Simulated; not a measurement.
# NaF (Fm-3m): F_i (8-fold void), q = 0

How does the lattice of NaF (Fm-3m) respond to F_i (8-fold void) at charge 0, and which states lie at the filling edge? The model is a cell of 54 host atoms with 1 F put in.

Calculated with an electronic-structure code; plane-wave PAW DFT, PBEsol, HSE06 and PBE0 form with 0.526 exact exchange; relaxation and single points of a defect supercell.

### 1. The structure

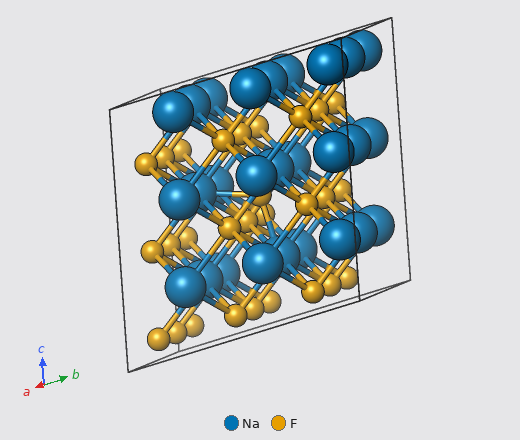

The cell as given, slightly off an axis (sodium blue, fluorine orange). Bonds to atoms that aren't drawn are left out.

The cell holds 55 atoms: 27 Na and 28 F. Its edges and angles: a = 9.816 Å, b = 9.816 Å, c = 9.816 Å, α = 60.0°, β = 60.0°, γ = 60.0°. It derives from NaF (space group Fm-3m). Nearest the centre at fractional (0.250, 0.250, 0.917): F55 at 0.00 Å, Na25 at 2.00 Å, F6 at 2.00 Å, Na29 at 2.00 Å, F12 at 2.00 Å, Na7 at 2.00 Å, Na19 at 2.00 Å, F24 at 2.00 Å.

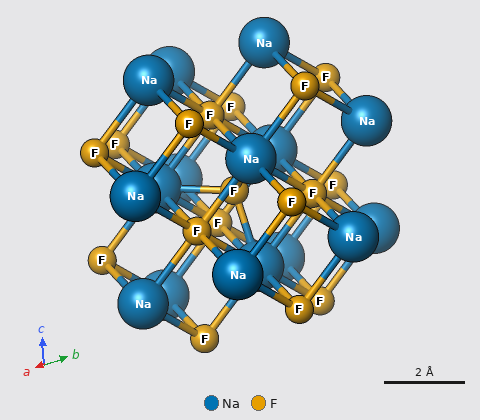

The atoms within 5 Å of the centre.

Structure file:

```xyz
55
Lattice="0.0000 6.9412 6.9412 6.9412 0.0000 6.9412 6.9412 6.9412 0.0000" Properties=species:S:1:pos:R:3 pbc="T T T"
Na    0.0000    0.0000    0.0000
F     2.3138    2.3138    2.3138
Na    2.3137    2.3137    0.0000
F     4.6275    4.6275    2.3138
Na    4.6275    4.6275    0.0000
F     6.9412    6.9412    2.3138
Na    2.3137    0.0000    2.3137
F     4.6275    2.3138    4.6275
Na    4.6274    2.3137    2.3137
F     6.9412    4.6275    4.6275
Na    6.9412    4.6275    2.3137
F     9.2550    6.9412    4.6275
Na    4.6275    0.0000    4.6275
F     6.9412    2.3138    6.9412
Na    6.9412    2.3137    4.6275
F     9.2550    4.6275    6.9412
Na    9.2550    4.6275    4.6275
F    11.5687    6.9412    6.9412
Na    0.0000    2.3137    2.3137
F     2.3138    4.6275    4.6275
Na    2.3137    4.6274    2.3137
F     4.6275    6.9412    4.6275
Na    4.6275    6.9412    2.3137
F     6.9412    9.2550    4.6275
Na    2.3137    2.3137    4.6274
F     4.6275    4.6275    6.9412
Na    4.6274    4.6274    4.6274
F     6.9412    6.9412    6.9412
Na    6.9412    6.9412    4.6274
F     9.2550    9.2550    6.9412
Na    4.6275    2.3137    6.9412
F     6.9412    4.6275    9.2550
Na    6.9412    4.6274    6.9412
F     9.2550    6.9412    9.2550
Na    9.2550    6.9412    6.9412
F    11.5687    9.2550    9.2550
Na    0.0000    4.6275    4.6275
F     2.3138    6.9412    6.9412
Na    2.3137    6.9412    4.6275
F     4.6275    9.2550    6.9412
Na    4.6275    9.2550    4.6275
F     6.9412   11.5687    6.9412
Na    2.3137    4.6275    6.9412
F     4.6275    6.9412    9.2550
Na    4.6274    6.9412    6.9412
F     6.9412    9.2550    9.2550
Na    6.9412    9.2550    6.9412
F     9.2550   11.5687    9.2550
Na    4.6275    4.6275    9.2550
F     6.9412    6.9412   11.5687
Na    6.9412    6.9412    9.2550
F     9.2550    9.2550   11.5687
Na    9.2550    9.2550    9.2550
F    11.5687   11.5687   11.5687
F     8.0981    8.0981    3.4706
```

Screening for the image-charge correction: ε∞ = 1.90, ε0 = 5.29, computed on the host (DFPT, PBEsol).

The cell's shortest repeat is 9.8 Å.

The run is spin-polarised, with the moment locked to 1 μB.

### 2. Relaxing the atoms, PBEsol

Each atom starts 0.05 Å or so off its site in a random direction: a symmetric start keeps its symmetry, and would miss off-centre moves and Jahn–Teller distortions. Forces are taken at one point at (¼, ¼, ¼). The electron count is odd, so at least one spin is unpaired; this run locks the moment at 1 μB.

q0_M1.relax/input.yaml

```yaml
crystal:
  lattice:
    - [0.0, 2.31374787, 2.31374787]
    - [2.31374787, 0.0, 2.31374787]
    - [2.31374787, 2.31374787, 0.0]
  atoms:
    - { symbol: Na, position: [0.0, 0.0, 0.0] }
    - { symbol: F, position: [0.5, 0.5, 0.5] }
  supercell: [3, 3, 3]
  defects: [{ interstitial: { symbol: F, position: [0.25, 0.25, 0.916667] } }]
basis:
  ecutwfc: 420
  xc_grid: 2
hamiltonian:
  xc: pbesol
kpoints:
  mp_grid: { grid: [1, 1, 1], shift: [0.25, 0.25, 0.25] }
magnetization:
  spin_polarized: true
  initial_magnetization: 1
  spin_locking: { lock_magnetization: hard }
scf:
  occupations: { method: fixed }
  max_iter: 80
output:
  forces: true
  charged_corrections:
    epsilon: 1.9
    static_epsilon: 5.29
    defect_position: [0.25, 0.25, 0.916667]
relax:
  f_tol: 0.02
  max_steps: 60
  random_displacement: { amplitude: 0.05, seed: 9762 }
checkpoint:
  write: "../q0_M1.relax.run"
  compress: false
  write_wavefunctions: true
  write_every: 100000
```

Started as:

```
dft run input.yaml --threads 32 --pin off --max-ram 84787MiB --backend cuda --events-out ev --progress --plain --runs-dir out --max-vram 78GiB
```

Numbers of over 12 decimals in the logs are rounded to 6 here.

Log:

```text
[... repeated set-up lines and file paths are left out, and long positions are rounded to six places ...]
Engine: dft, aarch64-unknown-linux-gnu
Pseudopotentials: kind: paw
Pseudopotential: Na, paw, valence charge 9, recommended cutoff 420 eV (normal), Na.paw
Pseudopotential: F, paw, valence charge 7, recommended cutoff 420 eV (normal), F.paw
Functional definition: PBEsol
  exchange = pbesol_x
  correlation = pbesol_c
device memory: the entry about to start is reckoned to put 5.2 GiB on a device that reports 174.2 GiB free (of which the cap on the GPU budget leaves the run 78.0 GiB)
GPU FFT provider: cuFFT
GPU libraries: cuBLAS 13.8.1, cuFFT 12.4.0, cuSOLVER 12.3.2
GPU matrix products: emulated (plane waves: as basis.precision tells), large ones in fixed point in workspaces of 1.00 GiB
Crystal: 55 atoms, lattice volume = 668.870 Å³
Basis set: ecut = 420 eV, 13107 PW (Γ), exchange–correlation on 144×144×144 points (8 copies of the dense FFT grid, shifted against one another)
Bands: 275, of which v1, the nominal top of the filled ones, is band 220 counted from 1 (219 counted from 0)
Symmetry: 1 space group operations
k-points: 1
Non-local potential: Na, projectors of the file, l = 0: 3, l = 1: 2, l = 2: 1
Non-local potential: F, projectors of the file, l = 0: 2, l = 1: 2, l = 2: 1
PAW form: soft (Blöchl's): semilocal exchange-correlation on the pseudo side does not see the compensation charge
PAW frozen core: Na, regenerated for the run's functional, and the local potential with it (the file was generated under x = pbe(κ = 0.804, μ = 0.219515), c = pbe(β = 0.066725))
PAW frozen core: F, regenerated for the run's functional, and the local potential with it (the file was generated under x = pbe(κ = 0.804, μ = 0.219515), c = pbe(β = 0.066725))
PAW one-centre angular grid: Na, 110 points (default); XC on 64 Gauss nodes
PAW one-centre angular grid: F, 110 points (default); XC on 64 Gauss nodes
Initial density: superposition of atomic densities (chi_scale 0.1, normalization cell, long waves kept (reshape's long-wave potential 0.46 eV rms))
Starting moments: Σ|m| = 1 μB on 55 of 55 sites
Initial wavefunctions: pseudopotential atomic-orbital guess
GPU buffer pool allocated for 373248 grid points (all kernels)
GPU transforms: local potential and band sums: pruned to the plane-wave sphere, on 72×72×72
Functional: x = pbesol(κ = 0.804, μ = 0.123457), c = pbesol(β = 0.046)
SCF iter   1: F=—  HF=-62402.034851 eV  |Δ(HF+E_count)|=         —  Δρ=1.14e-1 (↑1.07e-1 ↓1.14e-1)  dr2=2.77e2  dr2_m=7.54e-1  M=1.000 μB ∫|m|=1.042 μB  Hψ=1540
preconditioner: auto → Resta (q_TF=auto, 2.543 Å⁻¹)  ε∞=4.3  [insulator: Δε(μ)=0.116 eV  Ē_g=10.175 eV  n_scr=168 (ndim 8)  ℏωp=18.6 eV  f_vac=0.000  ε∞_Penn≈4.3]
spin=Collinear: Resta preconditioning applied to the charge; magnetization (m = ρ↑ − ρ↓) channel mixes plain (no charge-response kernel on spin).
SCF iter   2: F=—  HF=-62342.727123 eV  |Δ(HF+E_count)|=    5.93e1  Δρ=4.89e-2 (↑4.46e-2 ↓4.89e-2)  dr2=4.70e1  dr2_m=6.04e-1  M=1.000 μB ∫|m|=1.069 μB  Hψ=1163
SCF iter   3: F=—  HF=-62329.808732 eV  |Δ(HF+E_count)|=    1.29e1  Δρ=3.14e-2 (↑2.09e-2 ↓3.14e-2)  dr2=1.41e1  dr2_m=8.69e-1  M=1.000 μB ∫|m|=1.099 μB  Hψ=984
SCF iter   4: F=—  HF=-62326.052400 eV  |Δ(HF+E_count)|=    3.76e0  Δρ=1.71e-2 (↑1.12e-2 ↓1.71e-2)  dr2=4.20e0  dr2_m=3.23e-1  M=1.000 μB ∫|m|=1.078 μB  Hψ=765
SCF iter   5: F=—  HF=-62324.927242 eV  |Δ(HF+E_count)|=    1.13e0  Δρ=1.63e-2 (↑5.13e-3 ↓1.63e-2)  dr2=1.72e0  dr2_m=3.13e-1  M=1.000 μB ∫|m|=1.102 μB  Hψ=804
SCF iter   6: F=—  HF=-62324.771741 eV  |Δ(HF+E_count)|=   1.56e-1  Δρ=1.26e-2 (↑3.07e-3 ↓1.26e-2)  dr2=6.84e-1  dr2_m=2.02e-1  M=1.000 μB ∫|m|=1.084 μB  Hψ=977
SCF iter   7: F=—  HF=-62324.718726 eV  |Δ(HF+E_count)|=   5.30e-2  Δρ=3.57e-3 (↑1.78e-3 ↓3.57e-3)  dr2=1.11e-1  dr2_m=1.43e-2  M=1.000 μB ∫|m|=1.080 μB  Hψ=734
SCF iter   8: F=—  HF=-62324.747117 eV  |Δ(HF+E_count)|=   2.84e-2  Δρ=2.69e-2 (↑8.61e-4 ↓2.69e-2)  dr2=2.33e0  dr2_m=1.10e0  M=1.000 μB ∫|m|=1.097 μB  Hψ=870  recentre
SCF iter   9: F=—  HF=-62324.734436 eV  |Δ(HF+E_count)|=   1.27e-2  Δρ=2.22e-3 (↑1.06e-3 ↓2.22e-3)  dr2=4.44e-2  dr2_m=5.57e-3  M=1.000 μB ∫|m|=1.080 μB  Hψ=653
SCF iter  10: F=—  HF=-62324.753143 eV  |Δ(HF+E_count)|=   1.87e-2  Δρ=5.20e-3 (↑4.26e-4 ↓5.20e-3)  dr2=7.00e-2  dr2_m=4.02e-2  M=1.000 μB ∫|m|=1.081 μB  Hψ=733  recentre
SCF iter  11: F=—  HF=-62324.749083 eV  |Δ(HF+E_count)|=   4.06e-3  Δρ=4.74e-3 (↑2.89e-4 ↓4.74e-3)  dr2=5.14e-2  dr2_m=3.40e-2  M=1.000 μB ∫|m|=1.080 μB  Hψ=785
SCF iter  12: F=—  HF=-62324.754761 eV  |Δ(HF+E_count)|=   5.68e-3  Δρ=2.54e-3 (↑5.97e-4 ↓2.54e-3)  dr2=2.81e-2  dr2_m=8.31e-3  M=1.000 μB ∫|m|=1.081 μB  Hψ=731
SCF iter  13: F=—  HF=-62324.753979 eV  |Δ(HF+E_count)|=   7.82e-4  Δρ=2.14e-3 (↑1.41e-4 ↓2.14e-3)  dr2=1.51e-2  dr2_m=6.95e-3  M=1.000 μB ∫|m|=1.081 μB  Hψ=732
SCF iter  14: F=—  HF=-62324.755791 eV  |Δ(HF+E_count)|=   1.81e-3  Δρ=2.28e-3 (↑3.69e-5 ↓2.28e-3)  dr2=1.62e-2  dr2_m=7.89e-3  M=1.000 μB ∫|m|=1.080 μB  Hψ=452
SCF iter  15: F=—  HF=-62324.757707 eV  |Δ(HF+E_count)|=   1.92e-3  Δρ=2.26e-3 (↑4.83e-5 ↓2.26e-3)  dr2=1.69e-2  dr2_m=7.74e-3  M=1.000 μB ∫|m|=1.080 μB  Hψ=644
SCF iter  16: F=—  HF=-62324.774548 eV  |Δ(HF+E_count)|=   1.68e-2  Δρ=2.65e-2 (↑2.73e-4 ↓2.65e-2)  dr2=2.37e0  dr2_m=1.06e0  M=1.000 μB ∫|m|=1.103 μB  Hψ=731  recentre
SCF iter  17: F=—  HF=-62324.755305 eV  |Δ(HF+E_count)|=   1.92e-2  Δρ=1.84e-3 (↑2.44e-5 ↓1.84e-3)  dr2=1.09e-2  dr2_m=5.17e-3  M=1.000 μB ∫|m|=1.080 μB  Hψ=800
SCF iter  18: F=—  HF=-62324.750226 eV  |Δ(HF+E_count)|=   5.08e-3  Δρ=1.75e-3 (↑2.03e-5 ↓1.75e-3)  dr2=1.01e-2  dr2_m=4.71e-3  M=1.000 μB ∫|m|=1.080 μB  Hψ=521
SCF iter  19: F=—  HF=-62324.752266 eV  |Δ(HF+E_count)|=   2.04e-3  Δρ=1.61e-3 (↑9.23e-6 ↓1.61e-3)  dr2=8.64e-3  dr2_m=3.99e-3  M=1.000 μB ∫|m|=1.080 μB  Hψ=450
SCF iter  20: F=—  HF=-62324.751912 eV  |Δ(HF+E_count)|=   3.54e-4  Δρ=1.40e-3 (↑1.01e-5 ↓1.40e-3)  dr2=6.47e-3  dr2_m=3.00e-3  M=1.000 μB ∫|m|=1.079 μB  Hψ=450
SCF iter  21: F=-62324.746272 eV  HF=-62324.751750 eV  |Δ(HF+E_count)|=   1.62e-4  Δρ=2.47e-3 (↑3.15e-5 ↓2.47e-3)  dr2=1.28e-2  dr2_m=9.29e-3  M=1.000 μB ∫|m|=1.075 μB  Hψ=451  recentre
SCF iter  22: F=-62324.749677 eV  HF=-62324.751763 eV  |Δ(HF+E_count)|=   1.39e-5  Δρ=1.07e-3 (↑2.01e-5 ↓1.07e-3)  dr2=3.45e-3  dr2_m=1.76e-3  M=1.000 μB ∫|m|=1.078 μB  Hψ=450
SCF iter  23: F=-62324.607356 eV  HF=-62324.752099 eV  |Δ(HF+E_count)|=   3.36e-4  Δρ=8.18e-3 (↑7.88e-5 ↓8.18e-3)  dr2=2.22e-1  dr2_m=1.02e-1  M=1.000 μB ∫|m|=1.063 μB  Hψ=648  recentre
[...]
SCF iter  35: F=-62324.751355 eV  HF=-62324.751678 eV  |Δ(HF+E_count)|=   2.35e-6  Δρ=3.97e-4 (↑9.78e-6 ↓3.97e-4)  dr2=5.07e-4  dr2_m=2.41e-4  M=1.000 μB ∫|m|=1.075 μB  Hψ=450
SCF iter  36: F=-62324.751618 eV  HF=-62324.751672 eV  |Δ(HF+E_count)|=   6.11e-6  Δρ=1.85e-4 (↑3.24e-6 ↓1.85e-4)  dr2=9.52e-5  dr2_m=5.32e-5  M=1.000 μB ∫|m|=1.075 μB  Hψ=643
SCF iter  37: F=-62324.751486 eV  HF=-62324.751674 eV  |Δ(HF+E_count)|=   1.76e-6  Δρ=3.06e-4 (↑1.91e-6 ↓3.06e-4)  dr2=2.97e-4  dr2_m=1.43e-4  M=1.000 μB ∫|m|=1.074 μB  Hψ=726  recentre
SCF iter  38: F=-62324.751659 eV  HF=-62324.751672 eV  |Δ(HF+E_count)|=   2.11e-6  Δρ=9.91e-5 (↑1.91e-6 ↓9.91e-5)  dr2=2.39e-5  dr2_m=1.50e-5  M=1.000 μB ∫|m|=1.075 μB  Hψ=643
SCF iter  39: F=-62324.751666 eV  HF=-62324.751671 eV  |Δ(HF+E_count)|=   5.98e-8  Δρ=8.65e-5 (↑2.58e-6 ↓8.65e-5)  dr2=1.45e-5  dr2_m=1.14e-5  M=1.000 μB ∫|m|=1.075 μB  Hψ=726
SCF iter  40: F=-62324.751666 eV  HF=-62324.751671 eV  |Δ(HF+E_count)|=   7.78e-8  Δρ=7.03e-5 (↑1.80e-6 ↓7.03e-5)  dr2=1.14e-5  dr2_m=7.56e-6  M=1.000 μB ∫|m|=1.075 μB  Hψ=1273
SCF iter  41: F=-62324.751671 eV  HF=-62324.751671 eV  |Δ(HF+E_count)|=   6.40e-8  Δρ=1.40e-5 (↑6.72e-7 ↓1.40e-5)  dr2=4.34e-7  dr2_m=2.98e-7  M=1.000 μB ∫|m|=1.075 μB  Hψ=943
SCF iter  42: F=-62324.751671 eV  HF=-62324.751671 eV  |Δ(HF+E_count)|=  4.29e-10  Δρ=1.13e-5 (↑2.82e-7 ↓1.13e-5)  dr2=4.02e-7  dr2_m=1.95e-7  M=1.000 μB ∫|m|=1.075 μB  Hψ=834
at 3 of the mixer's solves, the last at iteration 36, it left a direction of its history that read negative out of its fit and stepped the other way along it
SCF 1 converged in 42 iterations: F = -62324.751671 eV  dr2 = 4.02e-7
  greatest PAW one-centre occupation: 0.999 electrons in one spin orbital (limit 2), on the Na atom at site 6 (counted from 0), in its partial waves of l = 0
relax step   1: F+E_penalty+E_count = -62324.75167106 eV  Δ(F+E_penalty+E_count) = +0.000e0 eV  max|allowed force component| = 2.306e0 eV/Å  Δτ_max = 0.0000 Å  (42 SCF iters, dr2 threshold 1.00e-5 eV, accepted)
[... the SCF cycles and remarks between the steps are left out from here to the last step ...]
relax step   2: F+E_penalty+E_count = -62326.31355627 eV  Δ(F+E_penalty+E_count) = -1.562e0 eV  max|allowed force component| = 1.027e0 eV/Å  Δτ_max = 0.1768 Å  (9 SCF iters, dr2 threshold 1.00e-4 eV, accepted)
relax step   3: F+E_penalty+E_count = -62327.04931809 eV  Δ(F+E_penalty+E_count) = -7.358e-1 eV  max|allowed force component| = 6.291e-1 eV/Å  Δτ_max = 0.2000 Å  (8 SCF iters, dr2 threshold 6.59e-5 eV, accepted)
relax step   4: F+E_penalty+E_count = -62327.26159607 eV  Δ(F+E_penalty+E_count) = -2.123e-1 eV  max|allowed force component| = 3.698e-1 eV/Å  Δτ_max = 0.1951 Å  (7 SCF iters, dr2 threshold 7.85e-5 eV, accepted)
relax step   5: F+E_penalty+E_count = -62327.35900708 eV  Δ(F+E_penalty+E_count) = -9.741e-2 eV  max|allowed force component| = 1.263e-1 eV/Å  Δτ_max = 0.2000 Å  (7 SCF iters, dr2 threshold 4.73e-5 eV, accepted)
relax step   6: F+E_penalty+E_count = -62327.39954396 eV  Δ(F+E_penalty+E_count) = -4.054e-2 eV  max|allowed force component| = 1.359e-1 eV/Å  Δτ_max = 0.2000 Å  (8 SCF iters, dr2 threshold 1.86e-6 eV, accepted)
relax step   7: F+E_penalty+E_count = -62327.41391790 eV  Δ(F+E_penalty+E_count) = -1.437e-2 eV  max|allowed force component| = 2.034e-2 eV/Å  Δτ_max = 0.1317 Å  (8 SCF iters, dr2 threshold 2.16e-6 eV, accepted)
SCF iter   1: F=—  HF=-62327.401263 eV  |Δ(HF+E_count)|=         —  Δρ=3.70e-3 (↑9.16e-4 ↓3.70e-3)  dr2=2.83e-2  dr2_m=2.13e-2  M=1.000 μB ∫|m|=1.100 μB  Hψ=925
SCF iter   2: F=—  HF=-62327.405452 eV  |Δ(HF+E_count)|=   4.19e-3  Δρ=2.51e-3 (↑7.03e-4 ↓2.51e-3)  dr2=8.33e-3  dr2_m=1.04e-2  M=1.000 μB ∫|m|=1.100 μB  Hψ=867
SCF iter   3: F=—  HF=-62327.413481 eV  |Δ(HF+E_count)|=   8.03e-3  Δρ=1.14e-3 (↑2.97e-4 ↓1.14e-3)  dr2=4.45e-3  dr2_m=1.95e-3  M=1.000 μB ∫|m|=1.100 μB  Hψ=839
SCF iter   4: F=—  HF=-62327.416149 eV  |Δ(HF+E_count)|=   2.67e-3  Δρ=1.46e-4 (↑6.17e-5 ↓1.46e-4)  dr2=6.43e-5  dr2_m=4.52e-5  M=1.000 μB ∫|m|=1.100 μB  Hψ=838
SCF iter   5: F=—  HF=-62327.414965 eV  |Δ(HF+E_count)|=   1.18e-3  Δρ=5.74e-5 (↑2.86e-5 ↓5.74e-5)  dr2=2.58e-5  dr2_m=3.99e-6  M=1.000 μB ∫|m|=1.100 μB  Hψ=835
SCF iter   6: F=—  HF=-62327.414960 eV  |Δ(HF+E_count)|=   4.55e-6  Δρ=8.96e-6 (↑6.01e-6 ↓8.96e-6)  dr2=6.86e-7  dr2_m=1.81e-7  M=1.000 μB ∫|m|=1.100 μB  Hψ=835
iter 7 did not close the SCF: its close was put off for a magnetic moment that had not settled (scf_convergence_deferred on its scf_iter line)
SCF iter   7: F=-62327.414961 eV  HF=-62327.414961 eV  |Δ(HF+E_count)|=   6.49e-8  Δρ=2.49e-6 (↑2.33e-6 ↓2.49e-6)  dr2=9.08e-8  dr2_m=7.74e-9  M=1.000 μB ∫|m|=1.100 μB  Hψ=1409
SCF iter   8: F=-62327.414961 eV  HF=-62327.414961 eV  |Δ(HF+E_count)|=   1.62e-8  Δρ=1.42e-6 (↑1.29e-6 ↓1.42e-6)  dr2=2.96e-8  dr2_m=8.36e-10  M=1.000 μB ∫|m|=1.100 μB  Hψ=1393
SCF 8 converged in 8 iterations: F = -62327.414961 eV  dr2 = 2.96e-8
relax step   8: F+E_penalty+E_count = -62327.41496053 eV  Δ(F+E_penalty+E_count) = -1.043e-3 eV  max|allowed force component| = 9.327e-3 eV/Å  Δτ_max = 0.0367 Å  (8 SCF iters, accepted)
NSCF: frozen V_eff on 1 k-points
the band table was solved once a step of the walk had ended and its energy, with any forces and stress, was formed, with the checks that follow a solve (2414 applications of the Hamiltonian). They found nothing against the state; [...]
SCF converged after 8 iterations
Stability checked in part: among states of this total moment the steps that led to this state did not find it unstable. No probe was made; neither looks for a lower state of another moment (fixed_total_moment; see scf.lower_state_search)
Magnetization: 1.0000 μB (220.0000 up, 219.0000 down)
Absolute magnetization: 1.1014 μB (∫|ρ↑−ρ↓|, with the PAW one-centre terms)
Spin contamination: 0.0020 ħ² per cell (⟨S²⟩ above its minimum at these occupations)
Per-site moments (μB) at R_I (Å): [(3.9346284748724375e-5, 0.932788), (0.020075, 0.932134), (7.802302876363324e-7, 0.932336), [... 6 left out ...]
Free energy (F): -62327.414961 eV
Harris-Foulkes:  -62327.414961 eV  (|F-HF|=1.27e-8)
Internal energy: -62327.414961 eV  (E = F + TS)
E sigma→0 (E₀):  -62327.414961 eV
Fermi energy:    1.452368 (↑ 1.452368, ↓ 1.200316) eV
--- Per-component energies (eV) ---
  E_band       = -6273.813873
  E_kinetic    = 9077.900204
  E_local      = -45980.144855  (includes V_loc(G=0)·N_el)
  E_nonlocal   = 5202.225385
  E_hartree    = 16266.257688
  E_xc         = -3267.396590
  E_vxc        = -4218.141109  (∫ρ·V_xc dr)
  E_paw        = -12262.954319  (= ΣΔE_a)
  E_vpaw       = -2888.219278  (= ΣTr[D̂ρ^β])
  E_aug_tail   = 0.055929  (compensation charges beyond the density's cutoff)
  E_ewald      = -31366.023527
  E_core_change = 2.665126  (= ΣΔE_core)
  E_smearing   = -0.000000  (= −TS)
  E_closure    = 0.000000  (closes the sum)
  Σ components = -62327.414961   (vs F -62327.414961, Δ=0.00e0)
--- Forces (eV/Å), atoms counted from 1 ---
  atom   1  Na    -0.00119941    -0.00210931    -0.00049523
  atom   2  F     -0.00148085    -0.00064115     0.00033854
  [... 3 atoms left out ...]
  atom   6  F     -0.00052765     0.00196279    -0.00013871
  [... 49 more lines of this table ...]
  max |Σ_I F_I| component: 9.91e-5 eV/Å
--- Band table (eV) ---
  k-point 0 ↑: bands = ["-45.7208", "-45.7181", "-45.7130", "-45.7107", "-45.7087", "-45.7064", "-45.6342", "-45.6311", "-45.6302", [... rest cut ...]
  k-point 0 ↓: bands = ["-45.7208", "-45.7181", "-45.7130", "-45.7108", "-45.7087", "-45.7064", "-45.6342", "-45.6311", "-45.6303", [... rest cut ...]
--- Relaxed structure (8 steps of the walk, 8 accepted, 0 SCFs on fresh bases) ---
  F+E_penalty+E_count = -62327.41496053 eV   max|allowed force component| = 9.327e-3 eV/Å
  atoms:
    - { symbol: Na, position: [0.001366, -0.003753, 0.001785] }
    - { symbol: F, position: [0.167936, 0.155093, 0.178210] }
    [... 3 atoms left out ...]
    - { symbol: F, position: [0.166993, 0.156244, 0.832500] }
  [... 49 more lines of this table ...]
```

Run time: 6.6 s. Hardware: 1 × NVIDIA GB200 with 32 threads of Arm Neoverse V2, shared host; peak memory 1.5 GiB; 25 s of CPU time.

(Continued in part 2 of 3.)

[Logs are printed without paths, hosts, clocks, repeated set-up lines and the standing remarks that a program may print on its own settings, such as how far it seeks lower states.]

[Hosts, paths, dates, database ids (printed as entryN), source tags and the programs' standing remarks are cut or masked in the printed files.]

[A defect's name tells the site on which it was built; relaxed atoms can leave that site.]

[For some hosts the program warned that the k-mesh of the response run may be too coarse for force constants and the static dielectric constant; such warnings are not shown here.]
